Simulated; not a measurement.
Input of the run:

```
crystal:
  lattice:
    - [7.8666868319, 0.0, 0.0]
    - [0.0, 7.8666868319, 0.0]
    - [0.0, 0.0, 7.8666868319]
  atoms:
    - { symbol: Lu, position: [0.7014423197, 0.3612035314, 0.5461624869] }
    - { symbol: Lu, position: [0.6027352831, 0.1800710254, 0.0170884842] }
    - { symbol: Lu, position: [0.3662353641, 0.9030562427, 0.7269394353] }
    - { symbol: Lu, position: [0.1590262113, 0.1499804705, 0.0562217815] }
    - { symbol: Lu, position: [0.1415775386, 0.5227628291, 1.0497084532] }
    - { symbol: Lu, position: [0.9853017461, 0.6847462715, 0.4342333833] }
    - { symbol: Lu, position: [0.3921848182, 0.4075801285, 0.3110291333] }
    - { symbol: Lu, position: [0.0768988377, 0.0629499256, 0.532191089] }
    - { symbol: Lu, position: [0.5297874403, 0.7350794957, 0.0462826582] }
    - { symbol: Ru, position: [0.8319395691, 0.8887262392, 0.8229132654] }
    - { symbol: Ru, position: [0.3512018187, 0.6127491092, 0.5667740774] }
    - { symbol: Ru, position: [0.8082832743, 0.1099327321, 0.3169849953] }
    - { symbol: Ru, position: [0.4623352314, 0.0816577042, 0.4316055915] }
    - { symbol: Ru, position: [0.6445581911, 0.751557991, 0.3616810203] }
    - { symbol: Ru, position: [0.086877388, 0.3938167401, 0.6898113503] }
    - { symbol: Ru, position: [0.8112983068, 0.4914904679, -0.1112514557] }
    - { symbol: Ru, position: [0.4466915499, 0.4602081638, 0.8570180138] }
    - { symbol: Ru, position: [0.159965934, 0.8366121361, 0.0630453355] }
    - { symbol: Si, position: [0.3586474397, 0.2702090545, 0.6490807916] }
    - { symbol: Si, position: [0.885866937, 0.2038818621, 0.8137888814] }
    - { symbol: Si, position: [0.6387791164, 0.6730710228, 0.6962899297] }
    - { symbol: Si, position: [0.7603867436, 0.4854110267, 0.1949688315] }
    - { symbol: Si, position: [0.0156443975, 0.3505979432, 0.3549907215] }
    - { symbol: Si, position: [0.3259729815, 0.8236196402, 0.3354368663] }
    - { symbol: Si, position: [0.7073386396, 0.9785074263, 0.5682222623] }
    - { symbol: Si, position: [1.051101113, 0.69352022, 0.7767001621] }
    - { symbol: Si, position: [0.8651873743, 0.8738428328, 0.138207394] }
basis:
  ecutwfc: 420
kpoints:
  mp_grid: { grid: [2, 2, 2] }
hamiltonian:
  xc: pbe
scf:
  occupations: { method: gaussian, width: 0.05 }
  n_extra_bands: 189
output:
  forces: true
  stress: true
  eigenvalues: true
  populations: true
  dos: { projected: true, de: 0.05 }
  bader: true
  write_density: true
  write_potential: true
  elf: true
  volumetric_format: npy
```

Launched with:
```bash
dft run input.yaml --threads 8 --pin off --max-ram 14336MiB --backend cpu --events-out ev --progress --plain --runs-dir out
```

What will the density of states look like?

It is a metal. The density of states at the Fermi level isn't well fixed here: it changes fast, and within 0.3 eV it runs from 8.8 to 20 per eV and cell. By projected weight, the states within 0.3 eV of the Fermi level are Ru 4d (45 %), Lu 5d (30 %) and Si 3p (15 %). Over the range shown, the centre of the Lu 4f weight lies 4.7 eV below the Fermi level, and the shell is essentially full. The tallest peak in the window is at −4.6 eV; by projected weight it is Lu 4f almost alone.

The atoms aren't at rest in this cell (largest force 1.0 eV/Å), so the relaxed material can differ. Spin-orbit coupling is left out, which matters for Lu.

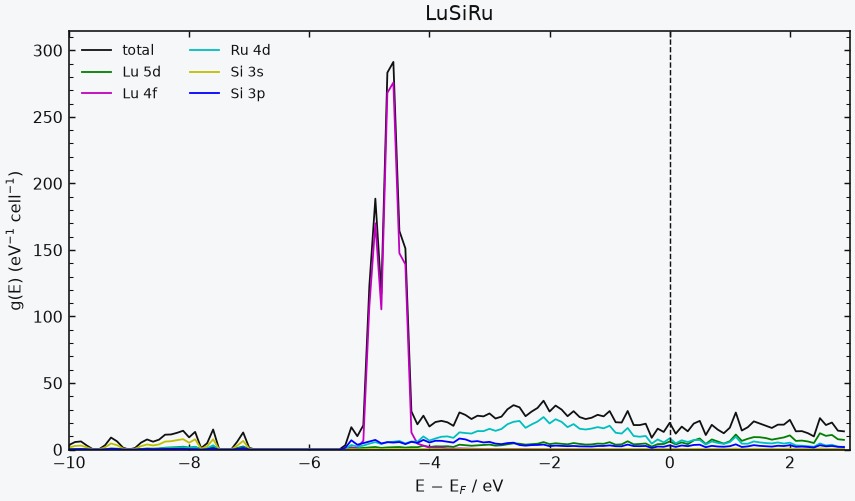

Density of states. Energies are counted from the Fermi level. The partial curves are projected on Löwdin-orthogonalised atomic shells.

Cost: the PBE single point behind this (27 atoms in its input) took 77 s (wall time) on 8 threads of Arm Neoverse V1, with a peak memory of 5.5 GiB. The host was shared, so the time is rough. The program was a development build.
